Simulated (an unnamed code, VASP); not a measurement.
## Cross-check of CdS (Greenockite) between VASP and the unnamed code

One calculation is typed for both programs; each brings its own data sets and cutoff. How far apart do they land? The cell comes out of the VASP series on this material, whose earlier steps may have relaxed, scaled or displaced it; both programs get it as it stands.

Main program and level: unnamed code; plane waves, with VASP 6.6.1 beside it; relaxation of cell and atoms at LDA and relaxation of cell and atoms at HSE06.

### 1. Starting point

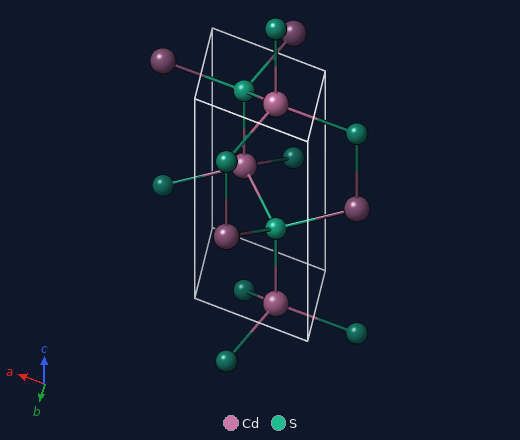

Start, viewed from a free direction; cadmium pink, sulfur teal. Some periodic images of atoms are drawn too.

### 2. The unnamed code: relaxation of cell and atoms, LDA

The unnamed code runs on its default PAW (the set named soft_2) files.

The relaxed volume is the usual yardstick between codes: its relative difference is about their pressure difference at one cell divided by the bulk modulus.

File input.yaml:

```yaml
crystal:
  lattice:
    - [4.0832699397, 0.0, 0.0]
    - [-2.0416349699, 3.5362154983, 0.0]
    - [0.0, 0.0, 6.6559627163]
  atoms:
    - { symbol: Cd, position: [0.6666666667, 0.3333333333, 0.4995747362] }
    - { symbol: Cd, position: [0.3333333333, 0.6666666667, 0.9995747362] }
    - { symbol: S, position: [0.6666666667, 0.3333333333, 0.8754252638] }
    - { symbol: S, position: [0.3333333333, 0.6666666667, 0.3754252638] }
hamiltonian:
  xc: lda
  pseudopotentials: { kind: paw }
kpoints:
  mp_grid: { grid: [6, 6, 4] }
scf:
  occupations: { method: gaussian, width: 0.03 }
relax:
  f_tol: 0.01
  max_steps: 60
  cell: { stress_tol: 0.05 }
output:
  forces: true
  stress: true
```

Launch:

```bash
> dft run input.yaml --threads 4 --pin off --max-ram 9216MiB --backend cpu --events-out ev --progress --plain --runs-dir out
```

Numbers of over 12 decimals in the logs are rounded to 6 here.

The log of the run:

```text
Engine: dft, aarch64-unknown-linux-gnu
Pseudopotentials: kind: paw
Pseudopotential: Cd, paw, valence charge 20, recommended cutoff 420 eV (normal), Cd.paw
Pseudopotential: S, paw, valence charge 6, recommended cutoff 420 eV (normal), S.paw
Functional definition: SPW92
  exchange = slater_x
  correlation = pw_c
Crystal: 4 atoms, lattice volume = 96.108 Å³
Basis set: ecut = 420 eV, 1847 PW (Γ)
Bands: 32, of which v1, the nominal top of the filled ones, is band 26 counted from 1 (25 counted from 0)
Symmetry: 12 space group operations
Space group: P63mc (ITA 186), of the structure as read, at distance tolerance 4.6e-5 Å
k-points: 21 of 144 (time reversal used)
Non-local potential: Cd, projectors of the file, l = 0: 3, l = 1: 2, l = 2: 2, l = 3: 1
Non-local potential: S, projectors of the file, l = 0: 2, l = 1: 2, l = 2: 2
PAW form: soft (Blöchl's): semilocal exchange-correlation on the pseudo side does not see the compensation charge
PAW frozen core: Cd, regenerated for the run's functional, and the local potential with it (the file was generated under x = pbe(κ = 0.804, μ = 0.219515), c = pbe(β = 0.066725))
PAW frozen core: S, regenerated for the run's functional, and the local potential with it (the file was generated under x = pbe(κ = 0.804, μ = 0.219515), c = pbe(β = 0.066725))
PAW one-centre angular grid: Cd, 590 points (default); XC on 64 Gauss nodes
PAW one-centre angular grid: S, 110 points (default); XC on 64 Gauss nodes
Initial density: superposition of atomic densities (neutral atoms: chi_scale 0, normalization atom), corrected by the library's trained network
Initial wavefunctions: pseudopotential atomic-orbital guess
Functional: x = slater, c = lda
SCF iter   1: F=—  HF=-17977.310221 eV  |F-HF|=—  |Δ(HF+E_count)|=         —  Δρ=8.31e-3  dr2=6.27e-2  ethr=1.77e-3  ⟨swp⟩=6.2  Hψ=2734  notcnv=0
preconditioner: auto → Resta (q_TF=auto, 2.463 Å⁻¹)  ε∞=4.9  [insulator: Δε(μ)=0.916 eV  Ē_g=11.576 eV  σ=0.030 eV  W_gap=1.00  n_scr=22 (ndim 8)  ℏωp=22.7 eV  f_vac=0.118  D(μ)=0.00/eV (n_scr^D=0)  ε∞_Penn≈4.9]
SCF iter   2: F=—  HF=-17977.293488 eV  |F-HF|=—  |Δ(HF+E_count)|=   1.67e-2  Δρ=3.44e-3  dr2=1.18e-2  ethr=1.21e-4  ⟨swp⟩=3.0  Hψ=1403  notcnv=0  defer=35
SCF iter   3: F=—  HF=-17977.290010 eV  |F-HF|=—  |Δ(HF+E_count)|=   3.48e-3  Δρ=9.49e-4  dr2=7.61e-4  ethr=2.28e-5  ⟨swp⟩=2.0  Hψ=755  notcnv=0  defer=35
SCF iter   4: F=—  HF=-17977.289876 eV  |F-HF|=—  |Δ(HF+E_count)|=   1.35e-4  Δρ=2.56e-4  dr2=8.16e-5  ethr=1.46e-6  ⟨swp⟩=2.0  Hψ=1015  notcnv=0  defer=35
SCF iter   5: F=—  HF=-17977.289890 eV  |F-HF|=—  |Δ(HF+E_count)|=   1.40e-5  Δρ=7.15e-5  dr2=6.21e-6  ethr=1.57e-7  ⟨swp⟩=2.9  Hψ=1124  notcnv=0  defer=35
SCF iter   6: F=—  HF=-17977.289893 eV  |F-HF|=—  |Δ(HF+E_count)|=   3.26e-6  Δρ=1.26e-5  dr2=2.15e-7  ethr=1.19e-8  ⟨swp⟩=2.2  Hψ=796  notcnv=0  defer=35
SCF iter   7: F=-17977.289893 eV  HF=-17977.289893 eV  |F-HF|=2.98e-9  |Δ(HF+E_count)|=   1.45e-7  Δρ=2.96e-6  dr2=9.05e-9  ethr=1.92e-10  ⟨swp⟩=4.0  Hψ=2224  notcnv=0
SCF 1 converged in 7 iterations: F = -17977.289893 eV  dr2 = 9.05e-9
  greatest PAW one-centre occupation: 1.000 electrons in one spin orbital (limit 2), on the Cd atom at site 1 (counted from 0), in its partial waves of l = 0
relax step   1: F+E_penalty+E_count = -17977.28989301 eV  Δ(F+E_penalty+E_count) = +0.000e0 eV  max|allowed force component| = 5.047e-3 eV/Å  Δτ_max = 0.0000 Å  P = -0.489 GPa  Ω = 96.108 Å³  (7 SCF iters, dr2 threshold 1.00e-7 eV, accepted)
[...]
relax step   2: F+E_penalty+E_count = -17977.29105516 eV  Δ(F+E_penalty+E_count) = -1.162e-3 eV  max|allowed force component| = 2.513e-3 eV/Å  Δτ_max = 0.0006 Å  P = +0.002 GPa  Ω = 95.402 Å³  energy of the carried Pulay correction = +7.470e-5 eV  (4 SCF iters, dr2 threshold 4.00e-7 eV, accepted)
[...]
relax step   3: F+E_penalty+E_count = -17977.29097995 eV  Δ(F+E_penalty+E_count) = +7.522e-5 eV  max|allowed force component| = 2.506e-3 eV/Å  Δτ_max = 0.0000 Å  P = +0.003 GPa  Ω = 95.402 Å³  stress off target by 1.12e-2 GPa  SCF on the basis re-selected at this cell (its energy is not comparable with the rows above)  (5 SCF iters)
basis re-selected at this cell: Δ(F+E_penalty+E_count) = +7.522e-5 eV, ΔP = +0.000 GPa vs the last step (what re-selecting the basis moved, of the pressure what is left beyond the Pulay correction that the steps carried, after the strain that the cell walked since its last selection, with what the two solves' SCF thresholds leave and, on support functions, any second-order correction that the steps lacked; it is no m [...]
SCF converged after 5 iterations
Free energy (F): -17977.290980 eV
Harris-Foulkes:  -17977.290980 eV  (|F-HF|=1.09e-11)
Internal energy: -17977.290980 eV  (E = F + TS)
E sigma→0 (E₀):  -17977.290980 eV
Fermi energy:    7.714940 eV
--- Per-component energies (eV) ---
  E_band       = -1003.640717
  E_kinetic    = 1225.811405
  E_local      = -7927.987728  (includes V_loc(G=0)·N_el)
  E_nonlocal   = 140.821166
  E_hartree    = 3635.017211
  E_xc         = -543.910091
  E_vxc        = -618.743162  (∫ρ·V_xc dr)
  E_paw        = -9032.465997  (= ΣΔE_a)
  E_vpaw       = -1093.576838  (= ΣTr[D̂ρ^β])
  E_aug_tail   = 0.000026  (compensation charges beyond the density's cutoff)
  E_ewald      = -5476.416505
  E_core_change = 1.839533  (= ΣΔE_core)
  E_smearing   = -0.000000  (= −TS)
  E_closure    = -0.000000  (closes the sum)
  Σ components = -17977.290980   (vs F -17977.290980, Δ=0.00e0)
--- Forces (eV/Å), atoms counted from 1 ---
  atom   1  Cd     0.00000000    -0.00000000    -0.00250627
  atom   2  Cd    -0.00000000     0.00000000    -0.00250627
  atom   3  S     -0.00000000    -0.00000000     0.00250593
  atom   4  S      0.00000000     0.00000000     0.00250593
  max |Σ_I F_I| component: 6.86e-7 eV/Å
--- Stress (GPa, compression-positive) ---
       -0.001858      -0.000000      -0.000000
       -0.000000      -0.001858      -0.000000
       -0.000000      -0.000000       0.011220
  P = ⅓ Tr σ = 0.0025 GPa (0.025 kbar)
--- Relaxed structure (2 steps of the walk, 2 accepted, 1 SCFs on fresh bases) ---
  F+E_penalty+E_count = -17977.29097995 eV   max|allowed force component| = 2.506e-3 eV/Å   (the final SCF, on the basis selected at the relaxed cell)
  cell:  # Å, volume = 95.4021 Å³
    - [4.073939, 2.8801587123964442e-11, 2.225456509809655e-18]
    - [-2.036969, 3.528134, -1.1027116730888435e-18]
    - [3.627620944675053e-18, 0, 6.637404]
  atoms:
    - { symbol: Cd, position: [0.666667, 0.333333, 0.499489] }
    - { symbol: Cd, position: [0.333333, 0.666667, 0.999489] }
    - { symbol: S, position: [0.666667, 0.333333, 0.875511] }
    - { symbol: S, position: [0.333333, 0.666667, 0.375511] }
```

It took 3.6 s on 4 threads of Arm Neoverse V2, shared host; peak memory 0.36 GiB; 12 s of CPU time.

### 3. VASP: relaxation of cell and atoms, LDA

The same cell, functional (in two slightly different forms), mesh and smearing now go to VASP, with its own data sets and cutoff.

Lines of VASP's logs that name or quote its potential files are left out.

File INCAR:

```
SYSTEM = CdS
PREC = Accurate
ENCUT = 450
EDIFF = 1E-06
NELM = 100
ISMEAR = 0
SIGMA = 0.03
LREAL = .FALSE.
ALGO = Normal
GGA = CA
NBANDS = 24
LORBIT = 11
LWAVE = .FALSE.
LCHARG = .FALSE.
KPAR = 4
IBRION = 2
NSW = 50
ISIF = 3
EDIFFG = -0.006
```

File POSCAR:

```
CdS
1.0
    4.0832699397      0.0000000000      0.0000000000
   -2.0416349699      3.5362154983      0.0000000000
    0.0000000000      0.0000000000      6.6559627163
Cd S
2 2
Direct
    0.6666666667      0.3333333333      0.4995747362
    0.3333333333      0.6666666667      0.9995747362
    0.6666666667      0.3333333333      0.8754252638
    0.3333333333      0.6666666667      0.3754252638
```

File KPOINTS:

```
Automatic mesh
0
Gamma
6 6 4
0 0 0
```

The projector-augmented-wave data sets are Cd and S (LDA family, release 64).

Launch:

```bash
> mpirun -np 4 vasp_std
```

The log of the run:

```text
[banner, memory and clock lines left out]
running    4 mpi-ranks, on    1 nodes
 distrk:  each k-point on    1 cores,    4 groups
 distr:  one band on    1 cores,    1 groups

 POSCAR found type information on POSCAR CdS
 POSCAR found :  2 types and       4 ions
 LDA part: xc-table for (Slater(with rela. corr.)+CA(PZ))
 , standard interpolation
 POSCAR, INCAR and KPOINTS ok, starting setup
 FFT: planning ... GRIDC
 FFT: planning ... GRID_SOFT
 FFT: planning ... GRID
 WAVECAR not read
 entering main loop
       N       E                     dE             d eps       ncg     rms          rms(c)
DAV:   1     0.234158713659E+03    0.23416E+03   -0.16365E+04  1008   0.123E+03
DAV:   2    -0.370158381720E+01   -0.23786E+03   -0.23057E+03  1152   0.332E+02
DAV:   3    -0.157288425488E+02   -0.12027E+02   -0.11959E+02  1240   0.753E+01
DAV:   4    -0.158417685311E+02   -0.11293E+00   -0.11289E+00  1152   0.724E+00
DAV:   5    -0.158436293749E+02   -0.18608E-02   -0.18607E-02  1272   0.898E-01    0.123E+01
DAV:   6    -0.148630439025E+02    0.98059E+00   -0.20600E+00  1344   0.160E+01    0.939E+00
DAV:   7    -0.148306013702E+02    0.32443E-01   -0.76350E-01  1152   0.498E+00    0.364E+00
DAV:   8    -0.148164079815E+02    0.14193E-01   -0.12842E-01  1208   0.362E+00    0.561E-01
DAV:   9    -0.148147072884E+02    0.17007E-02   -0.20139E-02  1240   0.187E+00    0.157E-01
DAV:  10    -0.148144361110E+02    0.27118E-03   -0.12130E-03  1272   0.407E-01    0.782E-02
DAV:  11    -0.148144476937E+02   -0.11583E-04   -0.11522E-04  1200   0.687E-02    0.921E-02
DAV:  12    -0.148144713199E+02   -0.23626E-04   -0.69479E-05  1136   0.408E-02    0.148E-01
DAV:  13    -0.148145609665E+02   -0.89647E-04   -0.11729E-04  1120   0.606E-02    0.299E-01
DAV:  14    -0.148147202585E+02   -0.15929E-03   -0.12042E-04  1064   0.486E-02    0.420E-01
DAV:  15    -0.148147395211E+02   -0.19263E-04   -0.56129E-06  1264   0.148E-02    0.437E-01
DAV:  16    -0.148146515739E+02    0.87947E-04   -0.25519E-05  1048   0.218E-02    0.371E-01
DAV:  17    -0.148145115578E+02    0.14002E-03   -0.14107E-04  1040   0.506E-02    0.213E-01
DAV:  18    -0.148144703937E+02    0.41164E-04   -0.50894E-05  1160   0.316E-02    0.109E-01
DAV:  19    -0.148144595312E+02    0.10862E-04   -0.13281E-05  1040   0.162E-02    0.498E-02
DAV:  20    -0.148144574058E+02    0.21254E-05   -0.36804E-06  1184   0.847E-03    0.230E-02
DAV:  21    -0.148144571557E+02    0.25010E-06   -0.76928E-07   552   0.442E-03
   1 F= -.14814457E+02 E0= -.14814457E+02  d E =-.148145E+02
 curvature:   0.00 expect dE= 0.000E+00 dE for cont linesearch  0.000E+00
 trial: gam= 0.00000 g(F)=  0.311E-05 g(S)=  0.905E-04 ort = 0.000E+00 (trialstep = 0.100E+01)
 search vector abs. value=  0.936E-04
 bond charge predicted
       N       E                     dE             d eps       ncg     rms          rms(c)
DAV:   1    -0.148156221834E+02   -0.11648E-02   -0.24720E-02  1072   0.168E+00    0.255E-01
DAV:   2    -0.148145980100E+02    0.10242E-02   -0.28749E-03  1120   0.684E-01    0.917E-02
DAV:   3    -0.148145069959E+02    0.91014E-04   -0.27333E-04  1152   0.143E-01    0.793E-02
DAV:   4    -0.148144936138E+02    0.13382E-04   -0.16578E-05  1008   0.335E-02    0.170E-02
DAV:   5    -0.148144907129E+02    0.29009E-05   -0.90920E-06  1024   0.370E-02    0.524E-03
DAV:   6    -0.148144907659E+02   -0.52988E-07   -0.84636E-07   544   0.862E-03
   2 F= -.14814491E+02 E0= -.14814491E+02  d E =-.336102E-04
 trial-energy change:   -0.000034  1 .order   -0.000031   -0.000094    0.000031
 step:   0.7509(harm=  0.7509)  dis= 0.00015  next Energy=   -14.814492 (dE=-0.351E-04)
 reached required accuracy - stopping structural energy minimisation
```

OUTCAR, selected parts (step 3):

```text
ion  position               nearest neighbor table
   1  0.667  0.333  0.500-   4 2.50   4 2.50   4 2.50   3 2.50
   2  0.333  0.667  1.000-   3 2.50   3 2.50   3 2.50   4 2.50
   3  0.667  0.333  0.875-   2 2.50   2 2.50   2 2.50   1 2.50
   4  0.333  0.667  0.375-   1 2.50   1 2.50   1 2.50   2 2.50

  LATTYP: Found a hexagonal cell.
 ALAT       =     4.0832699397
 C/A-ratio  =     1.6300569922

 Subroutine GETGRP returns: Found 12 space group operations
 (whereof  6 operations were pure point group operations)

The static configuration has the point symmetry C_3v.
 The point group associated with its full space group is C_6v.

 Found     21 irreducible k-points:

   k-points           NKPTS =     21   k-points in BZ     NKDIM =     21   number of bands    NBANDS=     24

   dimension x,y,z NGX =    28 NGY =   28 NGZ =   48
   dimension x,y,z NGXF=    56 NGYF=   56 NGZF=   96

   ENCUT  =  450.0 eV  33.07 Ry    5.75 a.u.   7.06  7.06 11.51*2*pi/ulx,y,z

   NELECT =      36.0000    total number of electrons

 k-points in reciprocal lattice and weights: Automatic mesh
   0.00000000  0.00000000  0.00000000       0.007
   0.16666667 -0.00000000  0.00000000       0.042
   0.33333333 -0.00000000  0.00000000       0.042
   0.50000000 -0.00000000  0.00000000       0.021
   0.16666667  0.16666667  0.00000000       0.042
   0.33333333  0.16666667  0.00000000       0.083
   0.33333333  0.33333333  0.00000000       0.014
   0.00000000  0.00000000  0.25000000       0.014
   0.16666667 -0.00000000  0.25000000       0.083
[...]
0.33333333  0.16666667  0.50000000       0.083
   0.33333333  0.33333333  0.50000000       0.014

 average (electrostatic) potential at core
       1 -39.8915       2 -39.8915       3 -89.6121       4 -89.6121

 E-fermi :   1.5702

 k-point     1 :       0.0000    0.0000    0.0000
  band No.  band energies     occupation
    ...
     14       0.6039      2.00000
     15       0.6039      2.00000
     16       1.3705      2.00000
     17       1.4319      2.00000
     18       1.4319      2.00000
     19       2.4730      0.00000
     20       4.0585      0.00000
     21       7.7198      0.00000
     22       7.7198      0.00000
     23       8.0017      0.00000
    ...

 k-point     2 :       0.1667   -0.0000    0.0000
  band No.  band energies     occupation
    ...
     14      -0.4586      2.00000
     15       0.1386      2.00000
     16       0.2549      2.00000
     17       1.1492      2.00000
     18       1.2241      2.00000
     19       3.6776      0.00000
     20       4.9772      0.00000
     21       6.9745      0.00000
     22       8.0630      0.00000
     23       8.1077      0.00000
    ...

 k-point     3 :       0.3333   -0.0000    0.0000
  band No.  band energies     occupation
    ...
     14      -1.7825      2.00000
     15      -1.2972      2.00000
     16      -0.3460      2.00000
     17       0.5099      2.00000
     18       0.8078      2.00000
     19       4.7587      0.00000
     20       5.2487      0.00000
     21       6.6040      0.00000
     22       7.4969      0.00000
     23       8.3602      0.00000
    ...

  Total        0.0207107      0.0207107      0.0117030     -0.0000000      0.0000000      0.0000000
  in kB        0.3458857      0.3458857      0.1954496     -0.0000000      0.0000000      0.0000000
  external PRESSURE =       0.2957404 kB  Pullay stress =       0.0000000 kB

  energy-cutoff  :      450.00
  volume of cell :       95.93
      direct lattice vectors                 reciprocal lattice vectors
     4.080773300  0.000000000  0.000000000     0.245051594  0.141480603  0.000000000
    -2.040386650  3.534053345  0.000000000    -0.000000000  0.282961207  0.000000000
     0.000000000  0.000000000  6.652063448     0.000000000  0.000000000  0.150329294

 POSITION                                       TOTAL-FORCE (eV/Angst)
 -----------------------------------------------------------------------------------
      2.04039      1.17802      3.32301        -0.000000      0.000000     -0.001481
     -0.00000      2.35604      6.64904         0.000000     -0.000000     -0.001481
      2.04039      1.17802      5.82358         0.000000     -0.000000      0.001481
     -0.00000      2.35604      2.49755        -0.000000      0.000000      0.001481
 -----------------------------------------------------------------------------------
    total drift:                               -0.000000      0.000000      0.000102

  FREE ENERGIE OF THE ION-ELECTRON SYSTEM (eV)
  ---------------------------------------------------
  free  energy   TOTEN  =       -14.8144907659 eV

  energy  without entropy=      -14.8144907659  energy(sigma->0) =      -14.81449077

 reached required accuracy - stopping structural energy minimisation

 total charge
# of ion       s       p       d       tot
------------------------------------------
    1        0.447   0.354   9.554  10.355
    2        0.447   0.354   9.554  10.355
    3        1.322   2.393   0.000   3.714
    4        1.322   2.393   0.000   3.714
--------------------------------------------------
tot          3.537   5.494  19.109  28.140

[... 3 further parts left out ...]
```

### 4. Comparison

Known differences besides the PAW data sets themselves: the two LDA forms differ slightly; both relaxations stop at a tolerance, which leaves soft axes loose, and VASP keeps its plane-wave basis; the data sets hold 52 valence electrons in the unnamed code (default PAW (the set named soft_2) files) and 36 in VASP; the cutoff is 420 eV in the unnamed code and 450 eV in VASP; the unnamed code makes its cores anew for this functional, VASP keeps those of its LDA data sets; the unnamed code adds a Pulay correction to the stress that steers its cell, VASP none. Total energies have different zeros and are not compared.

Compared:

```tsv
quantity	unnamed code	VASP	difference
volume (Å³)	95.40	95.93	-0.55 %
edge a after relaxation, in the typed setting (Å)	4.074	4.081	-0.17 %
edge c after relaxation, in the typed setting (Å)	6.637	6.652	-0.22 %
```

The walks stopped with 0.00 GPa left in the unnamed code and 0.03 GPa in VASP; each walk ends within a tolerance, so the volume difference is uncertain by about these residues over the bulk modulus, most in soft cells.

(Part 1 of 2 ends here.)

[Lines on the potential files, build, host, timing and source positions are cut from VASP's logs without a mark.]

[Logs are printed without paths, hosts, clocks, repeated set-up lines and the standing remarks that a program may print on its own settings, such as how far it seeks lower states.]

[Hosts, paths, dates, database ids (printed as entryN), source tags and the programs' standing remarks are cut or masked in the printed files.]
